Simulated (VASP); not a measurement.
## A VASP study of La3In (r2SCAN): structure first, properties next

What structure and properties does r2SCAN give La3In, and how near are they to the measured ones? The steps: relaxing cell and atoms (r2SCAN), single point with fields (r2SCAN), bands along the symmetry lines (r2SCAN), density of states (r2SCAN), volume scan with r2SCAN, fit for r2SCAN and vibrations at Γ (r2SCAN). The start is a cell from a database of measured crystal structures.

Calculated with VASP 6.6.1; r2SCAN; plane waves and PAW (La, In_d).

Experimental background.

For La3In, cubic Cu3Au type (ground flux-grown single crystals), “Interstitial anionic electrons involved superconductivity and T-linear resistivity behavior in electride La3In” (2024, arxiv:2410.10443) gives, by powder X-ray diffraction: lattice constant a (cubic lattice parameter) 5.0785 ± 0.0003 Å [measurement temperature not stated; ground flux-grown crystals].

## 1. Starting point

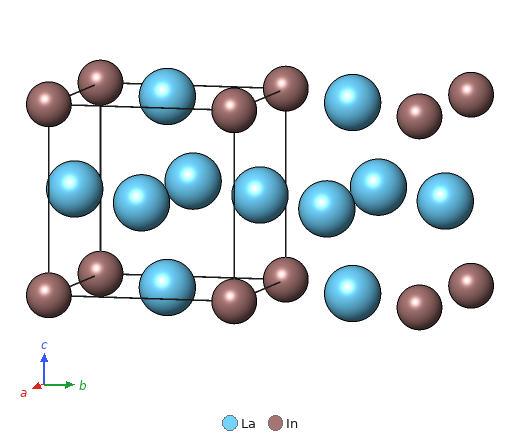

The cell as given, slightly off an axis (lanthanum blue, indium brown). 1×2×1 cells are drawn. Some periodic images of atoms are drawn too.

Structure file:

```cif
data_structure
_symmetry_space_group_name_H-M 'Pm-3m'
_symmetry_Int_Tables_number 221
_cell_length_a 5.0854
_cell_length_b 5.0854
_cell_length_c 5.0854
_cell_angle_alpha 90.000
_cell_angle_beta 90.000
_cell_angle_gamma 90.000
_cell_volume 131.52
loop_
_atom_site_label
_atom_site_type_symbol
_atom_site_symmetry_multiplicity
_atom_site_Wyckoff_symbol
_atom_site_fract_x
_atom_site_fract_y
_atom_site_fract_z
_atom_site_occupancy
La1 La 3 c 0.00000 0.50000 0.50000 1
In1 In 1 a 0.00000 0.00000 0.00000 1
```

## 2. Relaxing cell and atoms (r2SCAN)

The start need not lie at this functional's minimum. ISIF = 3 frees volume, shape and positions, and EDIFFG sets the threshold on forces and stress at which the search stops. r2SCAN adds the kinetic-energy density, costs more than a GGA and is run with LASPH.

File INCAR:

```
SYSTEM = La3In
PREC = Accurate
ENCUT = 400
EDIFF = 1E-06
NELM = 100
ISMEAR = 1
SIGMA = 0.2
LREAL = .FALSE.
ALGO = Normal
METAGGA = R2SCAN
LASPH = .TRUE.
NBANDS = 29
LORBIT = 11
LWAVE = .FALSE.
LCHARG = .FALSE.
KPAR = 4
IBRION = 2
NSW = 60
ISIF = 3
EDIFFG = -0.01
```

File POSCAR:

```
La3In
1.0
    5.0854000000      0.0000000000      0.0000000000
    0.0000000000      5.0854000000      0.0000000000
    0.0000000000      0.0000000000      5.0854000000
La In
3 1
Direct
    0.0000000000      0.5000000000      0.5000000000
    0.5000000000      0.0000000000      0.5000000000
    0.5000000000      0.5000000000      0.0000000000
    0.0000000000      0.0000000000      0.0000000000
```

File KPOINTS:

```
Automatic mesh
0
Gamma
5 5 5
0 0 0
```

PAW data sets: La and In_d (PBE family, release 64).

The run is started by

```bash
$ mpirun -np 4 vasp_std
```

Output:

```text
[banner, memory and clock lines left out]
running    4 mpi-ranks, on    1 nodes
 distrk:  each k-point on    1 cores,    4 groups
 distr:  one band on    1 cores,    1 groups

 POSCAR found type information on POSCAR LaIn
 POSCAR found :  2 types and       4 ions
|                                                                             |
|               ----> ADVICE to this user running VASP <----                  |
|                                                                             |
|     You enforced a specific xc type in the INCAR file but a different       |
|     [... a line on the potential file left out ...]
|     I HOPE YOU KNOW WHAT YOU ARE DOING!                                     |
|                                                                             |

 LDA part: xc-table for (None), standard interpolation
 POSCAR, INCAR and KPOINTS ok, starting setup
 FFT: planning ... GRIDC
 FFT: planning ... GRID_SOFT
 FFT: planning ... GRID
 WAVECAR not read
 entering main loop
       N       E                     dE             d eps       ncg     rms          rms(c)
DAV:   1     0.464279693567E+03    0.46428E+03   -0.14481E+04   580   0.186E+03
DAV:   2    -0.997910101192E+01   -0.47426E+03   -0.46354E+03   940   0.469E+02
DAV:   3    -0.111882892050E+03   -0.10190E+03   -0.10049E+03   868   0.296E+02
DAV:   4    -0.124004786819E+03   -0.12122E+02   -0.11689E+02  1128   0.925E+01
DAV:   5    -0.125911577104E+03   -0.19068E+01   -0.18532E+01  1152   0.345E+01    0.763E+00
DAV:   6    -0.113289134881E+03    0.12622E+02   -0.59749E+00   912   0.240E+01    0.343E+00
DAV:   7    -0.113338843777E+03   -0.49709E-01   -0.57635E-01  1144   0.671E+00    0.192E+00
DAV:   8    -0.113356825653E+03   -0.17982E-01   -0.90502E-02  1064   0.219E+00    0.359E-01
DAV:   9    -0.113358227168E+03   -0.14015E-02   -0.12495E-02  1064   0.102E+00    0.172E-01
DAV:  10    -0.113358877378E+03   -0.65021E-03   -0.25958E-03  1152   0.390E-01    0.675E-02
DAV:  11    -0.113358937902E+03   -0.60524E-04   -0.29327E-04  1128   0.134E-01    0.149E-02
DAV:  12    -0.113358940887E+03   -0.29849E-05   -0.54069E-05  1008   0.722E-02    0.131E-02
DAV:  13    -0.113358941168E+03   -0.28128E-06   -0.16861E-05  1032   0.289E-02    0.464E-03
DAV:  14    -0.113358940045E+03    0.11236E-05   -0.15691E-06   528   0.179E-02    0.354E-03
DAV:  15    -0.113358938884E+03    0.11609E-05   -0.72132E-07   440   0.134E-02    0.727E-04
DAV:  16    -0.113358939304E+03   -0.42059E-06   -0.35166E-07   440   0.125E-02
   1 F= -.11335894E+03 E0= -.11335787E+03  d E =-.113359E+03
 curvature:   0.00 expect dE= 0.000E+00 dE for cont linesearch  0.000E+00
 trial: gam= 0.00000 g(F)=  0.000E+00 g(S)=  0.117E-02 ort = 0.000E+00 (trialstep = 0.100E+01)
 search vector abs. value=  0.117E-02
 bond charge predicted
       N       E                     dE             d eps       ncg     rms          rms(c)
DAV:   1    -0.113370284568E+03   -0.11346E-01   -0.41478E-01   660   0.631E+00    0.618E-01
DAV:   2    -0.113361872584E+03    0.84120E-02   -0.37256E-02   870   0.270E+00    0.286E-01
DAV:   3    -0.113359385113E+03    0.24875E-02   -0.15280E-02   848   0.117E+00    0.139E-01
DAV:   4    -0.113359397081E+03   -0.11969E-04   -0.85327E-04  1043   0.311E-01    0.770E-02
DAV:   5    -0.113359406524E+03   -0.94427E-05   -0.17040E-04  1056   0.905E-02    0.279E-02
DAV:   6    -0.113359424382E+03   -0.17858E-04   -0.39677E-05  1040   0.533E-02    0.102E-02
DAV:   7    -0.113359427909E+03   -0.35272E-05   -0.75515E-06   856   0.212E-02    0.596E-03
DAV:   8    -0.113359433288E+03   -0.53793E-05   -0.86866E-06   920   0.211E-02    0.445E-03
DAV:   9    -0.113359433561E+03   -0.27286E-06   -0.47866E-07   430   0.116E-02
   2 F= -.11335943E+03 E0= -.11335798E+03  d E =-.494257E-03
 trial-energy change:   -0.000494  1 .order   -0.000473   -0.001170    0.000225
 step:   0.8506(harm=  0.8388)  dis= 0.00000  next Energy=  -113.359450 (dE=-0.511E-03)
 reached required accuracy - stopping structural energy minimisation
```

The job ended after 36 s (4 MPI ranks of Intel Xeon 6975P-C (Granite Rapids), shared host; peak memory 0.95 GiB; 2.3 min of CPU time).

Lines that name or quote the potential files are left out of all logs, and their timing lines are given in words.

From OUTCAR (step 2):

```text
ion  position               nearest neighbor table
   1  0.000  0.500  0.500-   2 3.60   3 3.60   4 3.60   3 3.60   4 3.60   2 3.60   4 3.60   4 3.60
                             2 3.60   3 3.60   3 3.60   2 3.60
   2  0.500  0.000  0.500-   1 3.60   3 3.60   4 3.60   3 3.60   4 3.60   1 3.60   3 3.60   3 3.60
                             1 3.60   4 3.60   4 3.60   1 3.60
   3  0.500  0.500  0.000-   1 3.60   2 3.60   4 3.60   1 3.60   2 3.60   2 3.60   4 3.60   2 3.60
                             1 3.60   4 3.60   1 3.60   4 3.60
   4  0.000  0.000  0.000-   1 3.60   2 3.60   3 3.60   1 3.60   2 3.60   1 3.60   3 3.60   1 3.60
                             2 3.60   3 3.60   2 3.60   3 3.60

  LATTYP: Found a simple cubic cell.
 ALAT       =     5.0854000000

 Subroutine GETGRP returns: Found 48 space group operations
 (whereof 48 operations were pure point group operations)

The static configuration has the point symmetry O_h .

 Found     10 irreducible k-points:

   k-points           NKPTS =     10   k-points in BZ     NKDIM =     10   number of bands    NBANDS=     29

   dimension x,y,z NGX =    36 NGY =   36 NGZ =   36
   dimension x,y,z NGXF=    72 NGYF=   72 NGZF=   72

   ENCUT  =  400.0 eV  29.40 Ry    5.42 a.u.   8.29  8.29  8.29*2*pi/ulx,y,z

   NELECT =      46.0000    total number of electrons

 k-points in reciprocal lattice and weights: Automatic mesh
   0.00000000  0.00000000  0.00000000       0.008
   0.20000000  0.00000000  0.00000000       0.048
   0.40000000  0.00000000  0.00000000       0.048
   0.20000000  0.20000000  0.00000000       0.096
   0.40000000  0.20000000  0.00000000       0.192
   0.40000000  0.40000000  0.00000000       0.096
   0.20000000  0.20000000  0.20000000       0.064
   0.40000000  0.20000000  0.20000000       0.192
   0.40000000  0.40000000  0.20000000       0.192
   0.40000000  0.40000000  0.40000000       0.064

 average (electrostatic) potential at core
       1-101.7704       2-101.7704       3-101.7704       4 -97.6830

 E-fermi :   8.3028

 k-point     1 :       0.0000    0.0000    0.0000
  band No.  band energies     occupation
    ...
     20       7.3856      2.00000
     21       7.3856      2.00000
     22       7.3856      2.00000
     23       7.4320      2.00000
     24       7.4320      2.00000
     25       9.0932     -0.00000
     26       9.0932     -0.00000
     27       9.0932     -0.00000
     28       9.9734     -0.00000
     29      10.4012     -0.00000

 k-point     2 :       0.2000    0.0000    0.0000
  band No.  band energies     occupation
    ...
     20       6.9435      2.00000
     21       7.4546      2.00000
     22       7.4546      2.00000
     23       7.4850      2.00000
     24       7.8172      2.00318
     25       9.0330     -0.00000
     26       9.0330     -0.00000
     27       9.0548     -0.00000
     28       9.8068     -0.00000
     29      10.2408     -0.00000

 k-point     3 :       0.4000    0.0000    0.0000
  band No.  band energies     occupation
    ...
     19       5.8710      2.00000
     20       6.6885      2.00000
     21       7.4276      2.00000
     22       7.4276      2.00000
     23       7.6845      2.00011
     24       8.7114     -0.01386
     25       9.4164     -0.00000
     26       9.4164     -0.00000
     27       9.4804     -0.00000
     28       9.5825     -0.00000
    ...

  Total        0.0345530      0.0345530      0.0345530      0.0000000     -0.0000000      0.0000000
  in kB        0.4236918      0.4236918      0.4236918      0.0000000     -0.0000000      0.0000000
  external PRESSURE =       0.4236918 kB  Pullay stress =       0.0000000 kB

  energy-cutoff  :      400.00
  volume of cell :      130.66
      direct lattice vectors                 reciprocal lattice vectors
     5.074368685  0.000000000  0.000000000     0.197068850  0.000000000  0.000000000
    -0.000000000  5.074368685  0.000000000    -0.000000000  0.197068850  0.000000000
    -0.000000000 -0.000000000  5.074368685    -0.000000000 -0.000000000  0.197068850

 POSITION                                       TOTAL-FORCE (eV/Angst)
 -----------------------------------------------------------------------------------
     -0.00000      2.53718      2.53718        -0.000000     -0.000000      0.000000
      2.53718     -0.00000      2.53718         0.000000      0.000000      0.000000
      2.53718      2.53718      0.00000         0.000000      0.000000      0.000000
      0.00000      0.00000      0.00000         0.000000      0.000000      0.000000
 -----------------------------------------------------------------------------------
    total drift:                                0.000000      0.000000      0.000000

  FREE ENERGIE OF THE ION-ELECTRON SYSTEM (eV)
  ---------------------------------------------------
  free  energy   TOTEN  =      -113.3594335613 eV

  energy  without entropy=     -113.3550797170  energy(sigma->0) =     -113.35798228

 reached required accuracy - stopping structural energy minimisation

 total charge
# of ion       s       p       d       f       tot
--------------------------------------------------
    1        2.024   5.592   0.897   0.084   8.597
    2        2.024   5.592   0.897   0.084   8.597
    3        2.024   5.592   0.897   0.084   8.597
    4        0.884   0.808   9.805   0.000  11.497
--------------------------------------------------
tot          6.955  17.583  12.497   0.253  37.288

[... 3 further parts left out ...]
```

CONTCAR:

```
La3In
   1.00000000000000
     5.0743686854061556    0.0000000000000000    0.0000000000000000
    -0.0000000000000000    5.0743686854061556    0.0000000000000000
    -0.0000000000000000   -0.0000000000000000    5.0743686854061556
  La              In
     3     1
Direct
     0.0000000000000000    0.5000000000000000    0.5000000000000000
     0.5000000000000000    0.0000000000000000    0.5000000000000000
     0.5000000000000000    0.5000000000000000    0.0000000000000000
     0.0000000000000000    0.0000000000000000    0.0000000000000000
```

The k-mesh is coarse for a metal. The PAW data sets were made with PBE, which is usual practice but a small mismatch for other functionals. The run keeps the 48 symmetry operations of its start, so it cannot find a distortion of lower symmetry.

Relaxation path:

| step | energy less that of the first step (eV) | largest force (eV/Å) | pressure (GPa) | volume (Å³) |
| --- | --- | --- | --- | --- |
| 1 | 0.0000 | 0.0000 | -0.22 | 131.52 |
| 2 | -0.0005 | 0.0000 | 0.04 | 130.66 |

| conventional cell, symmetrised | before | after | change |
| --- | --- | --- | --- |
| a (Å) | 5.085 | 5.074 | -0.2 % |
| b (Å) | 5.085 | 5.074 | -0.2 % |
| c (Å) | 5.085 | 5.074 | -0.2 % |
| volume (Å³/atom) | 32.88 | 32.67 | -0.6 % |

The relaxed structure:

```xyz
4
Lattice="5.0744 0.0000 0.0000 0.0000 5.0744 0.0000 0.0000 0.0000 5.0744" Properties=species:S:1:pos:R:3 pbc="T T T"
La    0.0000    2.5372    2.5372
La    2.5372    0.0000    2.5372
La    2.5372    2.5372    0.0000
In    0.0000    0.0000    0.0000
```

This step gave:

```
electrons                       : 46
bands                           : 29
irreducible k-points            : 10
symmetry operations             : 48
free energy (TOTEN)             : -113.3594 eV
energy at zero smearing         : -113.3580 eV
Fermi energy                    : 8.303 eV
pressure                        : 0.04237 GPa
metallic                        : yes
SCF cycles over all ionic steps : 25
```

It ends with forces that vanish by symmetry and a pressure of 0.04 GPa. The volume lies -0.6 % from that of the database's start, which holds the thermal and zero-point expansion of its experiment.

(Continued in part 2 of 5.)

[Lines on the potential files, build, host, timing and source positions are cut from VASP's logs without a mark.]

[Logs are printed without paths, hosts, clocks, repeated set-up lines and the standing remarks that a program may print on its own settings, such as how far it seeks lower states.]

[Hosts, paths, dates, database ids (printed as entryN), source tags and the programs' standing remarks are cut or masked in the printed files.]

[A measured line is paired with the nearest computed mode of its activity, which favours agreement.]

[In band tables of VASP the shares of atoms and orbitals are scaled to a sum of 1 inside the atoms' spheres.]
